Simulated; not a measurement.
## CH$_{6}$Cl$_{2}$Si: saddle-point search

System: CH$_{6}$Cl$_{2}$Si.
Method: RKS PBE0-D4/def2-TZVP.

The geometry is a guess of a transition state. The reaction was set up to form Si1–C7 and H2–H6 and to break Si1–H2 and H6–C7 (atoms counted from 1 in the order of the input); sticks are drawn by distance alone. Figures and captions count atoms from 1; the log counts them from 0 in places.

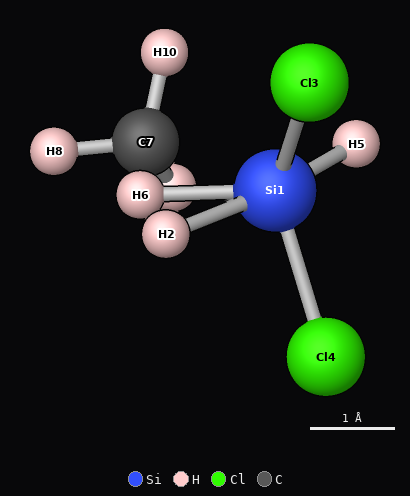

*The structure as given in the input (ball-and-stick view, seen at a tilt; atoms are numbered from 1 in the order of the input).*

Bond lengths as drawn: Cl–Si 2.08 Å, C–H 1.10 to 1.11 Å and H–Si 1.49 to 1.66 Å.

The input
```yaml
crystal:
  periodic: [false, false, false]
  atoms:
    - {symbol: Si, position_ang: [-0.207573, -0.865549, -0.280672]}
    - {symbol: H, position_ang: [1.187062, -0.945265, 0.621165]}
    - {symbol: Cl, position_ang: [0.916930, -1.570624, -1.884462]}
    - {symbol: Cl, position_ang: [-1.084496, -2.079307, 1.165578]}
    - {symbol: H, position_ang: [-1.444423, -0.499132, -1.031218]}
    - {symbol: H, position_ang: [0.799703, 0.098560, 0.541216]}
    - {symbol: C, position_ang: [0.003800, 1.187892, 0.200721]}
    - {symbol: H, position_ang: [0.777435, 1.710401, 0.795801]}
    - {symbol: H, position_ang: [-0.967488, 1.356127, 0.687521]}
    - {symbol: H, position_ang: [0.019149, 1.606997, -0.815549]}
basis:
  gaussian: {orbitals: def2-TZVP}
hamiltonian: {xc: pbe0, dispersion: d4}
saddle:
  f_tol: 0.01
  max_steps: 50
  order_check: false
  mode_guess:
    - [-0.2079, 0.3616, -0.0741]
    - [0.1192, 0.2197, 0.1145]
    - [-0.0013, 0.0509, 0.1537]
    - [0.1281, 0.0793, -0.0480]
    - [-0.1558, -0.0316, -0.1062]
    - [0.4267, -0.5864, 0.1795]
    - [-0.1480, -0.0680, -0.1098]
    - [-0.0339, -0.1845, -0.0540]
    - [-0.0678, 0.0816, -0.0232]
    - [-0.0593, 0.0775, -0.0323]
```

The program's output
```
Functional definition: PBE0
  name "PBE0"
  cite "Adamo & Barone, J. Chem. Phys. 110, 6158 (1999) doi:10.1063/1.478522"
  cite "Perdew, Burke & Ernzerhof, Phys. Rev. Lett. 77, 3865 (1996) doi:10.1103/PhysRevLett.77.3865"
  parent pbe
  parameter a = 0.25
  parameter kappa = 0.804
  parameter beta = 0.06672455060314922
  exchange = (1 - a)*pbe_x(kappa = kappa, mu = beta*pi^2/3) + a*exact_x
  correlation = pbe_c(beta = beta)
1248 factors; their error is unknown
mean field evaluation 1: about -34041.1976 eV, gradient 4.6e1 eV
mean field evaluation 2: about -34038.7778 eV, gradient 5.1e1 eV
mean field evaluation 4: about -34045.8628 eV, gradient 2.0e0 eV
mean field evaluation 8: about -34045.8736 eV, gradient 1.3e-1 eV
mean field evaluation 16: about -34045.9739 eV, gradient 1.4e-4 eV
mean field -34045.97391263 eV, -1251.1664640992 hartree, gradient 3.4e-5 eV, S^2 0.000000; 0 other end points of the search recorded, 0 dependent functions left out
the calculation of the forces begins
reference -34045.97394275 eV, -1251.1664652060 hartree; 30, 30 occupied and 148, 148 virtual orbitals, 1248 factors
these checks for a lower state are left out or cut short: stability, starts, cluster_reference, orbital_swaps, neighbouring_geometries, increment
1248 factors; their error is unknown
mean field -34045.97424753 eV, -1251.1664764067 hartree, gradient 2.0e-6 eV, S^2 0.000000; 0 other end points of the search recorded, 0 dependent functions left out
[... from here on the field's lines of each further geometry are left out, up to the last ...]
saddle step   1: F+E_penalty+E_count = -34046.18128672 eV  max|allowed force component| = 2.686e-1 eV/Å  curvature = -15.0956 eV/Å²  mode residual = 3.39e-1 eV/Å²  Δτ_max = 0.0000 Å  (1 rotations, 3 force calls, 68 SCF iters)  cluster: 3 rotations left out, max|force component along them| = 3.431e-8 eV/Å
saddle step   2: F+E_penalty+E_count = -34046.19044845 eV  max|allowed force component| = 1.530e-1 eV/Å  curvature = -15.0206 eV/Å²  mode residual = 1.14e-1 eV/Å²  Δτ_max = 0.0105 Å  (1 rotations, 3 force calls, 72 SCF iters)  cluster: 3 rotations left out, max|force component along them| = 1.721e-8 eV/Å
saddle step   3: F+E_penalty+E_count = -34046.19180941 eV  max|allowed force component| = 1.300e-1 eV/Å  curvature = -14.8989 eV/Å²  mode residual = 2.28e-1 eV/Å²  Δτ_max = 0.0206 Å  (1 rotations, 3 force calls, 72 SCF iters)  cluster: 3 rotations left out, max|force component along them| = 2.015e-8 eV/Å
saddle step   4: F+E_penalty+E_count = -34046.19314156 eV  max|allowed force component| = 6.946e-2 eV/Å  curvature = -14.8997 eV/Å²  mode residual = 1.03e-1 eV/Å²  Δτ_max = 0.0127 Å  (1 rotations, 3 force calls, 72 SCF iters)  cluster: 3 rotations left out, max|force component along them| = 1.866e-8 eV/Å
saddle step   5: F+E_penalty+E_count = -34046.19331362 eV  max|allowed force component| = 3.486e-2 eV/Å  curvature = -14.8906 eV/Å²  mode residual = 6.74e-2 eV/Å²  Δτ_max = 0.0011 Å  (1 rotations, 3 force calls, 63 SCF iters)  cluster: 3 rotations left out, max|force component along them| = 6.030e-8 eV/Å
saddle step   6: F+E_penalty+E_count = -34046.19343687 eV  max|allowed force component| = 1.074e-2 eV/Å  curvature = -14.8766 eV/Å²  mode residual = 8.11e-2 eV/Å²  Δτ_max = 0.0024 Å  (0 rotations, 2 force calls, 44 SCF iters)  cluster: 3 rotations left out, max|force component along them| = 4.203e-8 eV/Å
the calculation of the forces begins
reference -34045.98524071 eV, -1251.1668803984 hartree; 30, 30 occupied and 148, 148 virtual orbitals, 1248 factors
1248 factors; their error is unknown
mean field -34045.98495220 eV, -1251.1668697959 hartree, gradient 1.8e-5 eV, S^2 0.000000; 1 other end points of the search recorded, 0 dependent functions left out
the calculation of the forces begins
reference -34045.98498217 eV, -1251.1668708974 hartree; 30, 30 occupied and 148, 148 virtual orbitals, 1248 factors
saddle step   7: F+E_penalty+E_count = -34046.19346317 eV  max|allowed force component| = 5.804e-3 eV/Å  curvature = -14.8318 eV/Å² (error put at 0.0065; -14.8381 at half of saddle.amplitude)  mode residual = 8.83e-2 eV/Å²  Δτ_max = 0.0013 Å  (0 rotations, 10 force calls, 210 SCF iters)  cluster: 3 rotations left out, max|force component along them| = 6.230e-8 eV/Å
```

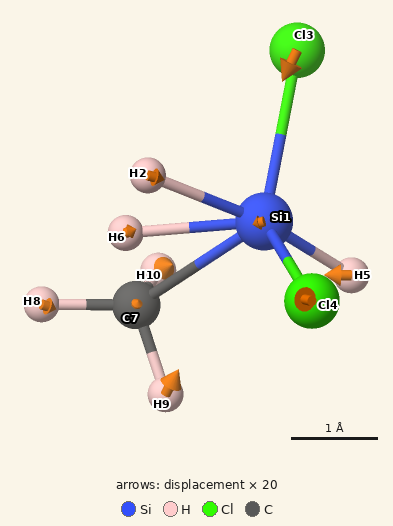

*The starting structure with the displacements as orange arrows, magnified 20 times (ball-and-stick view, seen at a tilt). The two geometries are laid on each other by the best rigid fit.*

The largest moves after the best rigid fit, 0.021 Å, are those of Cl3 and Cl4. By element the largest moves are Cl 0.021 Å, H 0.018 Å, Si 0.007 Å, C 0.004 Å. Among the contacts that change: Si1–Cl3 2.082 → 2.065 Å, Si1–H2 1.663 → 1.648 Å, Si1–H6 1.619 → 1.605 Å, Si1–C7 2.120 → 2.109 Å. (Atoms are counted from 1 in the order of the input.)

```
Total energy: -34046.19349315 eV, -1251.1745335344 hartree
Atom 0 at    -0.204331    -0.859742    -0.277558 Å, force    -0.001333     0.000203    -0.000824 eV/Å
Atom 1 at     1.178050    -0.946458     0.615101 Å, force     0.001097    -0.002090     0.000364 eV/Å
Atom 2 at     0.909560    -1.556843    -1.871156 Å, force    -0.001194    -0.000261     0.001595 eV/Å
Atom 3 at    -1.077640    -2.061942     1.157113 Å, force     0.000959     0.000260    -0.001747 eV/Å
Atom 4 at    -1.433049    -0.491547    -1.022479 Å, force     0.001562     0.000208     0.001061 eV/Å
Atom 5 at     0.797321     0.092373     0.538610 Å, force    -0.000873     0.000753    -0.000431 eV/Å
Atom 6 at     0.005193     1.183831     0.200948 Å, force    -0.001457     0.005804    -0.000005 eV/Å
Atom 7 at     0.769023     1.710223     0.790181 Å, force    -0.002568    -0.000812    -0.001871 eV/Å
Atom 8 at    -0.961558     1.340611     0.680506 Å, force     0.003932    -0.001511    -0.002162 eV/Å
Atom 9 at     0.017530     1.589594    -0.811163 Å, force    -0.000125    -0.002553     0.004020 eV/Å
Dipole moment:     0.092166     0.620578     0.164026 e Å
```

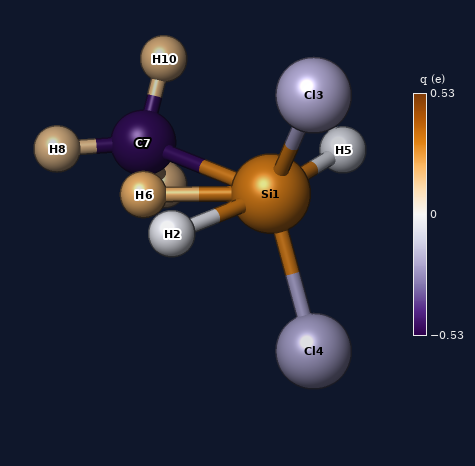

*Mulliken charges, as the colour of each atom (ball-and-stick view, seen at a tilt; atoms are numbered from 1 in the order of the input).*

By element: Si +0.33, H −0.04 to +0.20, Cl −0.22 and C −0.50 e.

Key numbers

```json
{"quantity": "outcome", "value": "converged"}
{"quantity": "total energy", "value": "−34046.1935 eV"}
{"quantity": "mean-field energy", "value": "−34045.9850 eV"}
{"quantity": "dispersion energy", "value": "−0.2085 eV"}
{"quantity": "largest force (length of the vector) at the end", "value": "0.006 eV/Å"}
{"quantity": "dipole moment", "value": "3.11 D"}
{"quantity": "hardware", "value": "4 CPU threads, shared host"}
{"quantity": "wall time", "value": "59 s (CPU time 3.7 min)"}
{"quantity": "peak memory", "value": "0.46 GiB"}
```

Notes

The order of the saddle point was not checked.
